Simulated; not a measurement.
## SnSe2: single-point calculation

SnSe2 (9 atoms in the cell), computed with DFT PBE, scalar-relativistic, plane waves, PAW, no spin polarisation.

The structure derives from a Materials Project entry. It belongs to a series of runs on one base structure; here: band edges sought over the zone.

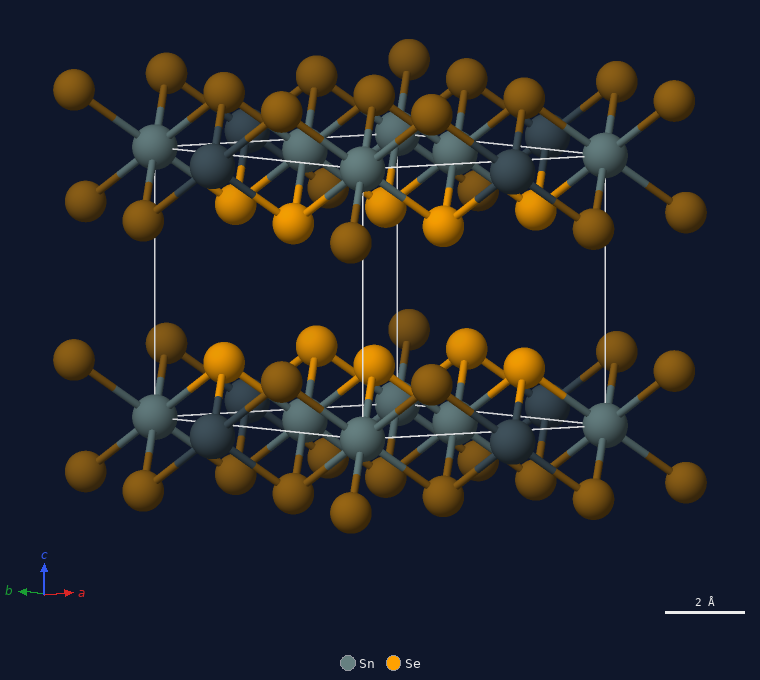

The structure (ball-and-stick view of the cell of the calculation, seen at an oblique angle; neighbours outside the cell are drawn fainter). Near neighbours in the crystal (not all of them lie inside the picture): Sn has 6 Se at 2.75 Å; Se has 3 Sn at 2.75 Å.

### Input
```yaml
crystal:
  lattice:
    - [5.8075084671, -3.3529665769, 0.0]
    - [-5.8075084672, -3.3529665768, 0.0]
    - [0.0, 0.0, -6.9711010426]
  atoms:
    - { symbol: Sn, position: [0.3333333333, 0.6666666667, 0.0] }
    - { symbol: Sn, position: [0.6666666667, 0.3333333333, 0.0] }
    - { symbol: Sn, position: [0.0, 0.0, 0.0] }
    - { symbol: Se, position: [0.3333333333, 0.3333333333, 0.2287385472] }
    - { symbol: Se, position: [0.6666666667, 1.0, 0.2287385472] }
    - { symbol: Se, position: [0.0, 0.6666666667, 0.2287385472] }
    - { symbol: Se, position: [1.0, 0.3333333333, 0.7712614528] }
    - { symbol: Se, position: [0.3333333333, 1.0, 0.7712614528] }
    - { symbol: Se, position: [0.6666666667, 0.6666666667, 0.7712614528] }
basis:
  ecutwfc: 420
kpoints:
  mp_grid: { grid: [6, 6, 6] }
  band_path: { path: [VBM, CBM], npoints: 2 }
hamiltonian:
  xc: pbe
scf:
  occupations: { method: gaussian, width: 0.01 }
output:
  forces: true
  stress: true
  eigenvalues: true
checkpoint:
  read: start.run
  write: ck
  compress: false
  write_wavefunctions: false
  write_every: 100000
```

Hardware: 2 threads of AMD EPYC (Zen 5), 32 GiB of memory available, shared host.

Command:
```bash
dft run input.yaml --threads 2 --pin off --max-ram 5120MiB --backend cpu --events-out ev --progress --plain --runs-dir out
```

### Output
```
Engine: dft, x86_64-unknown-linux-gnu
Pseudopotentials: kind: paw
Pseudopotential: Sn, paw, valence charge 14, recommended cutoff 420 eV (normal), Sn.paw
Pseudopotential: Se, paw, valence charge 16, recommended cutoff 420 eV (normal), Se.paw
Functional definition: PBE
  parameter kappa = 0.804
  parameter beta = 0.06672455060314922
  exchange = pbe_x(kappa = kappa, mu = beta*pi^2/3)
  correlation = pbe_c(beta = beta)
Crystal: 9 atoms, lattice volume = 271.488 Å³
Basis set: ecut = 420 eV, 5339 PW (Γ), exchange–correlation on 90×90×96 points (8 copies of the dense FFT grid, shifted against one another)
Bands: 83, of which v1, the nominal top of the filled ones, is band 69 counted from 1 (68 counted from 0)
Symmetry: 36 space group operations
Space group: P-3m1 (ITA 164), of the structure as read, at distance tolerance 6.5e-5 Å
k-points: 34 of 216
Non-local potential: Sn, projectors of the file, l = 0: 2, l = 1: 2, l = 2: 2, l = 3: 2
Non-local potential: Se, projectors of the file, l = 0: 2, l = 1: 2, l = 2: 3, l = 3: 1
PAW form: soft (Blöchl's): semilocal exchange-correlation on the pseudo side does not see the compensation charge
PAW one-centre angular grid: Sn, 590 points (default); XC on 64 Gauss nodes
PAW one-centre angular grid: Se, 590 points (default); XC on 64 Gauss nodes
Initial density: read from a saved state, or passed on in memory by an earlier SCF of this step, an earlier step, the calling program or the single point that the run made first
Initial wavefunctions: pseudopotential atomic-orbital guess
Functional: x = pbe(κ = 0.804, μ = 0.2195149727645171), c = pbe(β = 0.06672455060314922)
iter 1 solved again at ethr=1.44e-7 eV; its pass at ethr=3.10e-3 eV (dr2=1.99e-4 eV) is discarded
SCF iter   1: F=—  HF=-50890.192269 eV  |F-HF|=—  |Δ(HF+E_count)|=         —  Δρ=3.68e-7  dr2=2.95e-10  ethr=1.44e-7  ⟨swp⟩=3.8  Hψ=19121  notcnv=0
eigensolver tolerance schedule: the retry pair's looser diagonalisation over-reported the residual by 675277.81 of it (diagonalisation noise at an unbounded share of the residual, at the tolerance the schedule requests for it); recorded, not acted on — ethr = c·dr2/N_el stays at c = 1.0e-1
preconditioner: auto → Resta (q_TF=auto, 2.437 Å⁻¹)  ε∞=2.6  [insulator: Δε(μ)=0.693 eV  Ē_g=15.716 eV  σ=0.010 eV  W_gap=1.00  n_scr=70 (ndim 8)  ℏωp=19.9 eV  f_vac=0.191  D(μ)=0.00/eV (n_scr^D=0)  ε∞_Penn≈2.6]
SCF iter   2: F=—  HF=-50890.192246 eV  |F-HF|=—  |Δ(HF+E_count)|=   2.37e-5  Δρ=1.51e-7  dr2=5.32e-11  ethr=1.00e-12  ⟨swp⟩=7.6  Hψ=11609  notcnv=0
SCF iter   3: F=-50890.192246 eV  HF=-50890.192246 eV  |F-HF|=4.37e-11  |Δ(HF+E_count)|=  1.46e-11  Δρ=8.92e-8  dr2=2.19e-11  ethr=1.00e-12  ⟨swp⟩=1.0  Hψ=5780  notcnv=0
SCF 1 converged in 3 iterations: F = -50890.192246 eV  dr2 = 2.19e-11
  greatest PAW one-centre occupation: 1.000 electrons in one spin orbital (limit 2), on the Se atom at site 5 (counted from 0), in its partial waves of l = 2
NSCF: frozen V_eff on 34 k-points
NSCF: frozen V_eff on 34 k-points
NSCF: frozen V_eff on 34 k-points
NSCF: frozen V_eff on 34 k-points
NSCF: frozen V_eff on 34 k-points
NSCF: frozen V_eff on 12 k-points
NSCF: frozen V_eff on 6 k-points
NSCF: frozen V_eff on 28 k-points
NSCF: frozen V_eff on 18 k-points
NSCF: frozen V_eff on 21 k-points
NSCF: frozen V_eff on 19 k-points
NSCF: frozen V_eff on 14 k-points
NSCF: frozen V_eff on 20 k-points
NSCF: frozen V_eff on 6 k-points
NSCF: frozen V_eff on 22 k-points
NSCF: frozen V_eff on 12 k-points
NSCF: frozen V_eff on 3 k-points
NSCF: frozen V_eff on 3 k-points
SCF converged after 3 iterations
Free energy (F): -50890.192246 eV
Harris-Foulkes:  -50890.192246 eV  (|F-HF|=4.37e-11)
Internal energy: -50890.192246 eV  (E = F + TS)
E sigma→0 (E₀):  -50890.192246 eV
Fermi energy:    6.281201 eV
--- Per-component energies (eV) ---
  E_band       = -2847.514371
  E_kinetic    = 1268.752454
  E_local      = -21003.727655  (includes V_loc(G=0)·N_el)
  E_nonlocal   = -3667.144008
  E_hartree    = 10599.766048
  E_xc         = -1766.456931
  E_vxc        = -869.773357  (∫ρ·V_xc dr)
  E_paw        = -23891.374654  (= ΣΔE_a)
  E_vpaw       = 224.849417  (= ΣTr[D̂ρ^β])
  E_aug_tail   = -0.003614  (compensation charges beyond the density's cutoff)
  E_ewald      = -12430.003885
  E_smearing   = -0.000000  (= −TS)
  E_closure    = 0.000000  (closes the sum)
  Σ components = -50890.192246   (vs F -50890.192246, Δ=0.00e0)
--- Forces (eV/Å), atoms counted from 1 ---
  atom   1  Sn    -0.00000000     0.00000000     0.00000000
  atom   2  Sn     0.00000000     0.00000000    -0.00000000
  atom   3  Sn     0.00000000    -0.00000000     0.00000000
  atom   4  Se     0.00000000    -0.00000000    -0.00091635
  atom   5  Se     0.00000000    -0.00000000    -0.00091635
  atom   6  Se     0.00000000    -0.00000000    -0.00091635
  atom   7  Se    -0.00000000     0.00000000     0.00091635
  atom   8  Se    -0.00000000     0.00000000     0.00091635
  atom   9  Se    -0.00000000     0.00000000     0.00091635
  max |Σ_I F_I| component: 1.54e-18 eV/Å
--- Stress (GPa, compression-positive) ---
        0.010091      -0.000000       0.000000
       -0.000000       0.010091      -0.000000
        0.000000      -0.000000       0.020269
  P = ⅓ Tr σ = 0.0135 GPa (0.135 kbar)
--- Band table (eV; the first three rows and the last of 34) ---
  k-point 0: bands = ["-40.7258", "-40.7258", "-40.7258", "-40.7258", "-40.7255", "-40.7255", "-40.7255", "-40.7255", "-40.7255", "-40.7255", "-40.7255", "-40.7255", "-40.6963", "-40.6963", "-40.6962", "-40.6962", "-40.6961", "-40.6961", "-40.6961", "-40.6961", "-40.6959", "-40.6959", "-40.6959", "-40.6959", "-40.6850", "-40.6849", "-40.6847", "-40.6847", "-40.6847", "-40.6847", "-15.1937", "-15.1937", "-15.1937", "-15.1937", "-15.1826", "-15.1826", "-15.1508", "-15.1424", "-15.1424", "-15.1424", "-15.1424", "-15.1414", "-15.1414", "-15.1245", "-15.1245", "-7.4250", "-6.0958", "-5.6462", "-5.6462", "-5.6462", "-5.6462", "-1.0708", "-1.0708", "0.2237", "2.4915", "2.4915", "2.4915", "2.4915", "2.8455", "2.8455", "4.9177", "4.9177", "4.9177", "4.9177", "5.4151", "5.4622", "5.4622", "5.8088", "5.8088", "7.0208", "7.5078", "7.5078", "9.0200", "10.5200", "10.5200", "11.7518", "11.7518", "11.7518", "11.7518", "12.6858", "12.6858", "13.1465", "13.5810"]
  k-point 1: bands = ["-40.7258", "-40.7258", "-40.7258", "-40.7258", "-40.7255", "-40.7255", "-40.7255", "-40.7255", "-40.7255", "-40.7255", "-40.7255", "-40.7255", "-40.6963", "-40.6963", "-40.6962", "-40.6962", "-40.6961", "-40.6961", "-40.6961", "-40.6961", "-40.6959", "-40.6959", "-40.6959", "-40.6959", "-40.6850", "-40.6849", "-40.6847", "-40.6847", "-40.6847", "-40.6847", "-15.1937", "-15.1937", "-15.1937", "-15.1937", "-15.1826", "-15.1826", "-15.1508", "-15.1424", "-15.1424", "-15.1424", "-15.1424", "-15.1414", "-15.1414", "-15.1245", "-15.1245", "-7.4139", "-6.1177", "-5.6456", "-5.6456", "-5.6456", "-5.6456", "-1.0669", "-1.0669", "0.2946", "2.4478", "2.4478", "2.4478", "2.4478", "2.8168", "2.8168", "5.0226", "5.0226", "5.0226", "5.0226", "5.1044", "5.4556", "5.4556", "5.8190", "5.8190", "7.3070", "7.6064", "7.6064", "9.0056", "10.5008", "10.5008", "11.4516", "11.4516", "11.4516", "11.4516", "12.5496", "12.5496", "13.2557", "13.6929"]
  k-point 2: bands = ["-40.7258", "-40.7258", "-40.7258", "-40.7258", "-40.7255", "-40.7255", "-40.7255", "-40.7255", "-40.7255", "-40.7255", "-40.7255", "-40.7255", "-40.6963", "-40.6963", "-40.6961", "-40.6961", "-40.6961", "-40.6961", "-40.6961", "-40.6961", "-40.6960", "-40.6960", "-40.6959", "-40.6959", "-40.6850", "-40.6849", "-40.6847", "-40.6847", "-40.6847", "-40.6847", "-15.1937", "-15.1937", "-15.1937", "-15.1937", "-15.1826", "-15.1826", "-15.1508", "-15.1424", "-15.1424", "-15.1424", "-15.1424", "-15.1414", "-15.1414", "-15.1245", "-15.1245", "-7.3908", "-6.1621", "-5.6444", "-5.6444", "-5.6444", "-5.6444", "-1.0591", "-1.0591", "0.4466", "2.3675", "2.3675", "2.3675", "2.3675", "2.7608", "2.7608", "4.6241", "5.2343", "5.2343", "5.2343", "5.2343", "5.4435", "5.4435", "5.8384", "5.8384", "7.7376", "7.8147", "7.8147", "8.9657", "10.4630", "10.4630", "10.9462", "10.9462", "10.9462", "10.9462", "12.2842", "12.2842", "13.5166", "13.9603"]
  k-point 33: bands = ["-40.7258", "-40.7258", "-40.7258", "-40.7257", "-40.7257", "-40.7257", "-40.7254", "-40.7254", "-40.7254", "-40.7254", "-40.7254", "-40.7254", "-40.6962", "-40.6962", "-40.6962", "-40.6962", "-40.6962", "-40.6962", "-40.6960", "-40.6960", "-40.6960", "-40.6959", "-40.6959", "-40.6959", "-40.6848", "-40.6848", "-40.6848", "-40.6847", "-40.6847", "-40.6847", "-15.2133", "-15.2133", "-15.2133", "-15.1638", "-15.1638", "-15.1638", "-15.1576", "-15.1576", "-15.1576", "-15.1332", "-15.1332", "-15.1332", "-15.1293", "-15.1293", "-15.1293", "-6.5222", "-6.5222", "-6.5222", "-5.6568", "-5.6568", "-5.6568", "-0.3706", "-0.3706", "-0.3706", "2.2043", "2.2043", "2.2043", "3.6307", "3.6307", "3.6307", "4.0448", "4.0448", "4.0448", "5.4801", "5.4801", "5.4801", "5.7475", "5.7475", "5.7475", "7.3102", "7.3102", "7.3102", "9.8824", "9.8824", "9.8824", "11.2843", "11.2843", "11.2843", "11.4803", "11.4803", "11.4803", "12.2346", "12.2346"]
```

### Key numbers

```tsv
quantity	value
outcome	converged
space group (tolerance 0.01 Å)	P-3m1 (164)
electrons treated	138
free energy	−50890.1922 eV
Fermi energy	6.281 eV
gap on the k-point mesh	0.69 eV
gap on the band path	0.68 eV
pressure	0.01 GPa
largest force (length of the vector)	0.001 eV/Å
wall time	29 s (CPU time 56 s)
peak memory	0.96 GiB
```
